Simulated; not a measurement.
# Li₂MnBr₄: which moments are parallel?

Li₂MnBr₄ in the tetragonal space group I4/mmm. Collinear spins, PBE+U. Red arrows stand for moments up, blue ones for moments down; the arrows' direction in space is only a way to draw them. Other atoms are drawn small. Thin lines mark a cell that repeats in the calculation.

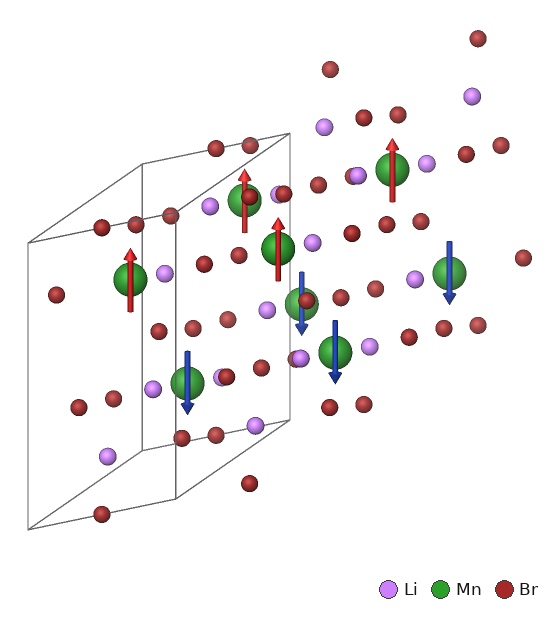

The Mn atoms carry 4.51 μB each, as the program attributes them to the atoms. Counted once each, as many moments point up as down, so the order is antiferromagnetic; the picture shows some atoms more than once. Seen from any one Mn atom, of the 4 Mn at 5.52 Å, 2 are parallel and 2 antiparallel; of the 8 Mn at 6.74 Å, 4 are parallel and 4 antiparallel. One run doesn't tell whether another order has a lower energy.

Measured cost: 60 s on 4 threads of Arm Neoverse V1, shared host (SCF, PBE+U, spin-polarised, Li2MnBr4, 14 atoms, k-mesh 8×4×8, cutoff 420 eV).
